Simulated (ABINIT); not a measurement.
## Run report: NiTe2, optical-spectrum calculation (part 1 of 2)

NiTe2 (P-3m1, 3 atoms in the cell), computed with Kohn-Sham DFT of a periodic cell, PBEsol, PseudoDojo NC SR PBEsol v0.4.1 standard, spin-polarised (ABINIT 10.8.3).

The structure derives from an entry of the Crystallography Open Database.

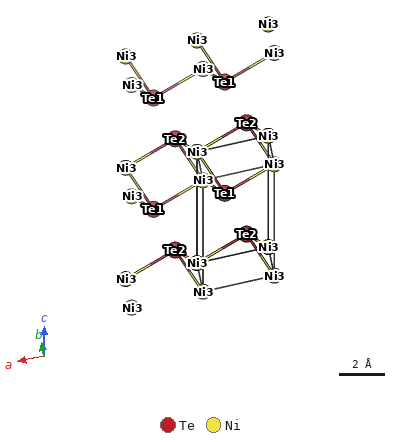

The input geometry (ball-and-stick view of the cell of the calculation, repeated 2 × 1 × 2, seen at an oblique angle; atoms are numbered from 1 in the order of the input). An atom can appear more than once, as a periodic image.

**Results in brief**

| quantity | value |
| --- | --- |
| outcome | converged |
| space group (tolerance 0.01 Å) | P-3m1 (164) |
| electrons treated | 50 |
| free energy | −10259.6712 eV |
| Fermi energy | 6.967 eV |
| net moment of the cell | 0.00 μB |
| pressure | −2.83 GPa |
| largest force (length of the vector) | 0.212 eV/Å |
| hardware | 4 threads of Arm Neoverse V2, 24 GiB of memory available, shared host |

**Notes**

Further notes kept with the run: Slow version without MPI-IO support. Processors send data to master. Points of doubt noted for this run: no intraband term.

**Input file**
```
# Datasets
ndtset 3

# Pseudopotentials
pp_dirpath "./"
pseudos "Te.upf, Ni.upf"

# Structure
acell 3*1.0 Angstrom
rprim
     3.8610000000     0.0000000000     0.0000000000
    -1.9305000000     3.3437240840     0.0000000000
     0.0000000000     0.0000000000     5.2970000000
ntypat 2
znucl 52 28
natom 3
typat 1 1 2
xred
            2/3            1/3            3/4
            1/3            2/3            1/4
            0.0            0.0            0.0

# Plane-wave basis
ecut 49.0

# k points
ngkpt 8 8 6
nshiftk 1
shiftk 0.0 0.0 0.5
istwfk *1

# Exchange and correlation
ixc -116133

# Bands and occupations
occopt 3
tsmear 0.05 eV

# Spin
nsppol 2
spinat
     0.0000000000     0.0000000000     0.0000000000
     0.0000000000     0.0000000000     0.0000000000
     0.0000000000     0.0000000000     1.0000000000

# SCF cycle
nstep 80

# Output
iomode 3
prteig 0
prtebands 0

# Dataset 1: ground state
nband1 31
tolvrs1 1.0e-12
prtden1 1
prtwf1 0
kptopt1 1

# Dataset 2: empty bands at fixed density
iscf2 -3
getden2 1
nband2 37
nbdbuf2 4
tolwfr2 1.0e-12
nstep2 120
prtden2 0
kptopt2 1

# Dataset 3: wave functions and velocity matrix elements in the full zone
optdriver3 8
wfk_task3 "wfk_optics_fullbz"
getwfk3 2
nband3 33
kptopt3 1
prtevk3 1
inclvkb3 2
```

**File optic.abi**
```
&FILES
 ddkfile_1 = 'runo_DS3_1_EVK.nc',
 ddkfile_2 = 'runo_DS3_2_EVK.nc',
 ddkfile_3 = 'runo_DS3_3_EVK.nc',
 wfkfile = 'runo_DS3_WFK.nc'
/
&PARAMETERS
 broadening = 0.005512,
 domega = 0.002,
 maxomega = 0.8,
 scissor = 0.000000,
 tolerance = 0.002
/
&COMPUTATIONS
 num_lin_comp = 2,
 lin_comp = 11,33,
 num_nonlin_comp = 0
/
```

Launch command:
```bash
mpirun --bind-to none -np 4 abinit run.abi > log 2>&1
optic optic.abi > optic.log 2>&1
```

**What the program printed**
```
.Version 10.8.3 of ABINIT
 DATASET    1 : space group P-3 m 1 (#164); Bravais hP (primitive hexag.)
================================================================================
 Values of the parameters that define the memory need for DATASET  1.
     intxc =       0    ionmov =       0      iscf =       7    lmnmax =       6
     lnmax =       6     mgfft =      64  mpssoang =       3    mqgrid =    3155
     natom =       3  nloc_mem =       1    nspden =       2   nspinor =       1
    nsppol =       2      nsym =      12    n1xccc =    2501    ntypat =       2
    occopt =       3   xclevel =       2
       mpw =        7597          nfft =      147456          nkpt =          45
================================================================================
================================================================================

 DATASET    2 : space group P-3 m 1 (#164); Bravais hP (primitive hexag.)
================================================================================
 Values of the parameters that define the memory need for DATASET  2.
     intxc =       0    ionmov =       0      iscf =      -3    lmnmax =       6
     lnmax =       6     mgfft =      64  mpssoang =       3    mqgrid =    3155
     natom =       3  nloc_mem =       1    nspden =       2   nspinor =       1
    nsppol =       2      nsym =      12    n1xccc =    2501    ntypat =       2
    occopt =       3   xclevel =       2
       mpw =        7597          nfft =      147456          nkpt =          45
================================================================================
================================================================================

 DATASET    3 : space group P-3 m 1 (#164); Bravais hP (primitive hexag.)
================================================================================
 Values of the parameters that define the memory need for DATASET  3.
     intxc =       0    ionmov =       0      iscf =       7    lmnmax =       6
     lnmax =       6     mgfft =      64  mpssoang =       3    mqgrid =    3155
     natom =       3  nloc_mem =       1    nspden =       2   nspinor =       1
    nsppol =       2      nsym =      12    n1xccc =    2501    ntypat =       2
    occopt =       3   xclevel =       2
       mpw =        7597          nfft =      147456          nkpt =          45
================================================================================
================================================================================

--------------------------------------------------------------------------------
------------- Echo of variables that govern the present computation ------------
--------------------------------------------------------------------------------
 -outvars: echo values of preprocessed input variables --------
            acell      1.8897261259E+00  1.8897261259E+00  1.8897261259E+00 Bohr
              amu      1.27600000E+02  5.86900000E+01
             ecut      4.90000000E+01 Hartree
           getden1          0
           getden2          1
           getden3          0
           getwfk1          0
           getwfk2          0
           getwfk3          2
             iscf1          7
             iscf2         -3
             iscf3          7
              ixc     -116133
           jdtset        1    2    3
         kptrlatt        8    0    0      0    8    0      0    0    6
          kptrlen      5.83698606E+01
            natom           3
            nband1         31
            nband2         37
            nband3         33
           nbdbuf1          0
           nbdbuf2          4
           nbdbuf3          0
           ndtset           3
            ngfft          48      48      64
             nkpt          45
           nspden           2
           nsppol           2
            nstep1         80
            nstep2        120
            nstep3         80
             nsym          12
           ntypat           2
           occopt           3
        optdriver1          0
        optdriver2          0
        optdriver3          8
           prtden1          1
           prtden2          0
           prtden3          1
        prtebands           0
           prteig           0
           prtevk1          0
           prtevk2          0
           prtevk3          1
            prtwf1          0
            prtwf2          1
            prtwf3          1
            rprim      3.8610000000E+00  0.0000000000E+00  0.0000000000E+00
                      -1.9305000000E+00  3.3437240840E+00  0.0000000000E+00
                       0.0000000000E+00  0.0000000000E+00  5.2970000000E+00
           shiftk      0.00000000E+00  0.00000000E+00  5.00000000E-01
          spgroup         164
           spinat      0.0000000000E+00  0.0000000000E+00  0.0000000000E+00
                       0.0000000000E+00  0.0000000000E+00  0.0000000000E+00
                       0.0000000000E+00  0.0000000000E+00  1.0000000000E+00
           tolvrs1     1.00000000E-12
           tolvrs2     0.00000000E+00
           tolvrs3     0.00000000E+00
           tolwfr1     0.00000000E+00
           tolwfr2     1.00000000E-12
           tolwfr3     0.00000000E+00
           tsmear      1.83746611E-03 Hartree
            typat      1  1  2
         wfk_task1          0
         wfk_task2          0
         wfk_task3          7
           xangst      1.9305000000E+00  1.1145746947E+00  3.9727500000E+00
                      -5.0769517237E-17  2.2291493893E+00  1.3242500000E+00
                       0.0000000000E+00  0.0000000000E+00  0.0000000000E+00
            xcart      3.6481162861E+00  2.1062409198E+00  7.5074094667E+00
                      -9.5940483123E-17  4.2124818396E+00  2.5024698222E+00
                       0.0000000000E+00  0.0000000000E+00  0.0000000000E+00
             xred      6.6666666667E-01  3.3333333333E-01  7.5000000000E-01
                       3.3333333333E-01  6.6666666667E-01  2.5000000000E-01
                       0.0000000000E+00  0.0000000000E+00  0.0000000000E+00
            znucl       52.00000   28.00000

================================================================================

 chkinp: Checking input parameters for consistency, jdtset=   1.

 chkinp: Checking input parameters for consistency, jdtset=   2.

 chkinp: Checking input parameters for consistency, jdtset=   3.

================================================================================
== DATASET  1 ==================================================================

--- !DatasetInfo
iteration_state: {dtset: 1, }
dimensions: {natom: 3, nkpt: 45, mband: 31, nsppol: 2, nspinor: 1, nspden: 2, mpw: 7597, }
cutoff_energies: {ecut:  49.0, pawecutdg:  -1.0, }
electrons: {nelect:   5.00000000E+01, charge:   0.00000000E+00, occopt:   3.00000000E+00, tsmear:   1.83746611E-03, }
meta: {optdriver: 0, ionmov: 0, optcell: 0, iscf: 7, paral_kgb: 0, }
...

 Real(R)+Recip(G) space primitive vectors, cartesian coordinates (Bohr,Bohr^-1):
 R(1)=  7.2962326  0.0000000  0.0000000  G(1)=  0.1370570  0.0791299  0.0000000
 R(2)= -3.6481163  6.3187228  0.0000000  G(2)=  0.0000000  0.1582598  0.0000000
 R(3)=  0.0000000  0.0000000 10.0098793  G(3)=  0.0000000  0.0000000  0.0999013
 Unit cell volume ucvol=  4.6148417E+02 bohr^3
 Angles (23,13,12)=  9.00000000E+01  9.00000000E+01  1.20000000E+02 degrees

 getcut: wavevector=  0.0000  0.0000  0.0000  ngfft=  48  48  64
         ecut(hartree)=     49.000   => boxcut(ratio)=   2.02903

--- Pseudopotential description ------------------------------------------------
- pspini: atom type   1  psp file is ./Te.upf
  52.00000  16.00000  180301                  znucl, zion, pspdat
12 -116133 2 -1 1294                          pspcod,pspxc,lmax,lloc,mmax
     nproj     2     2     2

- pspini: atom type   2  psp file is ./Ni.upf
  28.00000  18.00000  180301                  znucl, zion, pspdat
12 -116133 2 -1 1356                          pspcod,pspxc,lmax,lloc,mmax
     nproj     2     2     2

   4.66126932E+03                                ecore*ucvol(ha*bohr**3)
--------------------------------------------------------------------------------

================================================================================

--- !BeginCycle
iteration_state: {dtset: 1, }
solver: {iscf: 7, nstep: 80, nline: 4, wfoptalg: 0, }
tolerances: {tolvrs: 1.00E-12, }
...

     iter   Etot(hartree)      deltaE(h)  residm     vres2   difmagsph maxmagsph
 ETOT  1  -374.99237093160    -3.750E+02 2.618E-01 1.154E+04 2.776E-01 2.776E-01
 ETOT  2  -372.79580070053     2.197E+00 1.183E-01 7.725E+04 2.625E-01 1.511E-02
 ETOT  3  -375.61549093309    -2.820E+00 1.054E-01 2.612E+04 5.205E-03 2.032E-02
 ETOT  4  -375.87091850877    -2.554E-01 3.231E-02 2.111E+04 2.088E-03 2.240E-02
 ETOT  5  -376.50037768498    -6.295E-01 2.844E-03 9.095E+03 1.246E-02 3.486E-02
 ETOT  6  -376.27686204691     2.235E-01 1.036E-02 1.258E+04 5.006E-02 8.492E-02
 ETOT  7  -377.03522735430    -7.584E-01 1.885E-03 2.321E+01 2.468E-02 6.023E-02
 ETOT  8  -377.03151261372     3.715E-03 3.552E-03 9.736E+01 2.695E-02 3.329E-02
 ETOT  9  -377.03549619568    -3.984E-03 1.317E-03 1.117E+01 7.669E-03 2.562E-02
 ETOT 10  -377.03337502440     2.121E-03 1.355E-03 4.565E+01 5.851E-03 1.977E-02
 ETOT 11  -377.03515110551    -1.776E-03 5.950E-04 1.287E+01 6.880E-03 1.289E-02
 ETOT 12  -377.03569686525    -5.458E-04 5.162E-04 4.575E+00 5.274E-03 7.612E-03
 ETOT 13  -377.03593473241    -2.379E-04 1.610E-04 5.171E-01 3.105E-03 4.507E-03
 ETOT 14  -377.03596158694    -2.685E-05 2.072E-04 1.673E-02 2.287E-03 2.221E-03
 ETOT 15  -377.03596247740    -8.905E-07 3.913E-05 5.727E-05 1.835E-03 3.854E-04
 ETOT 16  -377.03596248074    -3.340E-09 6.984E-05 2.609E-06 2.813E-04 1.041E-04
 ETOT 17  -377.03596248103    -2.926E-10 9.387E-06 2.671E-07 1.100E-04 5.854E-06
 ETOT 18  -377.03596248106    -3.035E-11 2.241E-05 1.451E-07 4.285E-06 1.569E-06
 ETOT 19  -377.03596248105     1.296E-11 5.716E-06 7.743E-09 1.303E-05 1.146E-05
 ETOT 20  -377.03596248106    -7.219E-12 1.378E-05 6.312E-10 4.530E-06 6.929E-06
 ETOT 21  -377.03596248105     4.093E-12 4.743E-06 1.840E-10 3.784E-06 3.145E-06
 ETOT 22  -377.03596248106    -1.063E-11 1.152E-05 8.251E-11 2.245E-06 8.995E-07
 ETOT 23  -377.03596248105     1.393E-11 4.017E-06 7.177E-12 9.020E-07 0.000E+00
 ETOT 24  -377.03596248105     1.421E-12 9.777E-06 3.694E-12 7.401E-08 7.650E-08
 ETOT 25  -377.03596248106    -7.105E-12 3.422E-06 1.305E-13 2.446E-08 5.203E-08

 At SCF step   25       vres2   =  1.31E-13 < tolvrs=  1.00E-12 =>converged.

 Cartesian components of stress tensor (hartree/bohr^3)
  sigma(1 1)=  9.12875502E-05  sigma(3 2)=  0.00000000E+00
  sigma(2 2)=  9.12875504E-05  sigma(3 1)=  0.00000000E+00
  sigma(3 3)=  1.05727485E-04  sigma(2 1)=  0.00000000E+00

--- !ResultsGS
iteration_state: {dtset: 1, }
comment   : Summary of ground state results
lattice_vectors:
- [  7.2962326,   0.0000000,   0.0000000, ]
- [ -3.6481163,   6.3187228,   0.0000000, ]
- [  0.0000000,   0.0000000,  10.0098793, ]
lattice_lengths: [   7.29623,    7.29623,   10.00988, ]
lattice_angles: [ 90.000,  90.000, 120.000, ] # degrees, (23, 13, 12)
lattice_volume:   4.6148417E+02
convergence: {deltae: -7.105E-12, res2:  1.305E-13, residm:  3.422E-06, diffor: null, }
etotal    :  -3.77035962E+02
entropy   :   0.00000000E+00
fermie    :   2.56050517E-01
cartesian_stress_tensor: # hartree/bohr^3
- [  9.12875502E-05,   0.00000000E+00,   0.00000000E+00, ]
- [  0.00000000E+00,   9.12875504E-05,   0.00000000E+00, ]
- [  0.00000000E+00,   0.00000000E+00,   1.05727485E-04, ]
pressure_GPa:  -2.8274E+00
xred      :
- [  6.6667E-01,   3.3333E-01,   7.5000E-01, Te]
- [  3.3333E-01,   6.6667E-01,   2.5000E-01, Te]
- [  0.0000E+00,   0.0000E+00,   0.0000E+00, Ni]
cartesian_forces: # hartree/bohr
- [  1.59919920E-28,   2.13068790E-29,   4.12790224E-03, ]
- [ -1.35316855E-28,   2.13068790E-29,  -4.12790224E-03, ]
- [ -2.46030646E-29,  -4.26137580E-29,  -2.89120579E-19, ]
force_length_stats: {min:   2.89120579E-19, max:   4.12790224E-03, mean:   2.75193483E-03, }
...

 Integrated electronic and magnetization densities in atomic spheres:
 ------------------------------------------------------------------------------------------------------------
 Radius=ratsph(iatom), smearing ratsm=  0.0000. Diff(up-dn)=approximate z local magnetic moment.
    Atom    Radius    up_density   dn_density  Total(up+dn)  Diff(up-dn)
    1 Te   2.00000     5.956152     5.956152     11.912303     0.000000
    2 Te   2.00000     5.956152     5.956152     11.912303     0.000000
    3 Ni   2.00000     8.183727     8.183727     16.367453    -0.000000
```
